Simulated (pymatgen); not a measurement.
# MnBe₁₂ seen with X-rays and with neutrons

MnBe₁₂ in the tetragonal space group I4/mmm, a = 7.217 Å and c = 4.125 Å (computed by DFT). Both patterns were computed from this one structure by kinematic theory, for X-rays of 0.5 Å and neutrons of 1.5402 Å (nuclear scattering alone). The axis Q = 4π sin θ/λ doesn’t depend on the wavelength, so lines of the same planes stand at the same place.

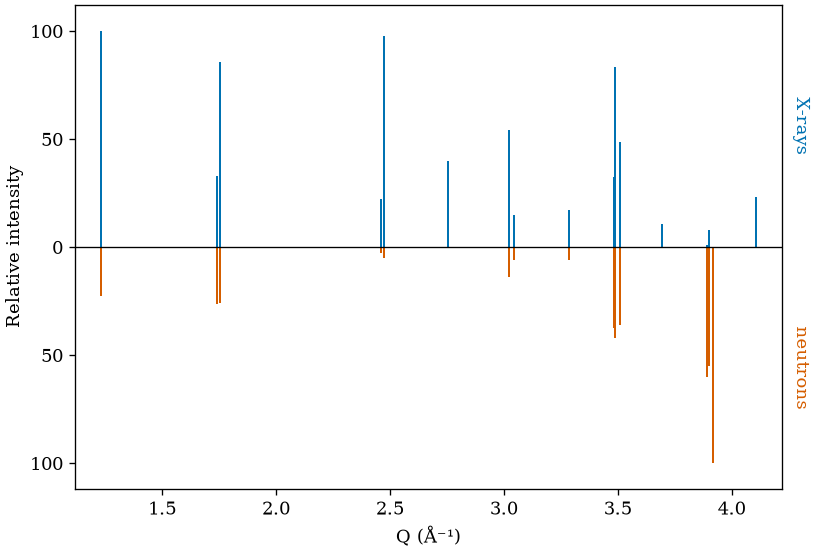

In the range that both cover, (110) (d = 5.103 Å) is the strongest line with X-rays and (222) (d = 1.604 Å) with neutrons. (420) goes from 1 % with X-rays to 60 % with neutrons. (211) goes from 98 % with X-rays to 5 % with neutrons. X-rays scatter from electrons, so Mn with 25 of them outweighs Be with 4, and the atoms' scattering falls off towards high Q. Neutrons scatter from nuclei, without such a fall-off, and with scattering lengths that have nothing to do with the number of electrons: −3.7 fm for Mn and 7.8 fm for Be. The negative sign of Mn means a phase opposite to that of the other nuclei. The X-ray pattern was computed with the atoms at rest, the neutron pattern with B factors of 0.8 to 1.1 Å². Both patterns are scaled to their strongest line in the range shown; lines under about 0.5 % are missing. The structure is taken as given: this run doesn't tell whether it is the form that the compound takes at room conditions.

Wall times of the underlying runs (pymatgen, MnBe12), all on 1 thread of Arm Neoverse V2, shared host:

| run | wall time |
| --- | --- |
| X-ray powder pattern | 1.2 s |
| neutron powder pattern | 1.3 s |
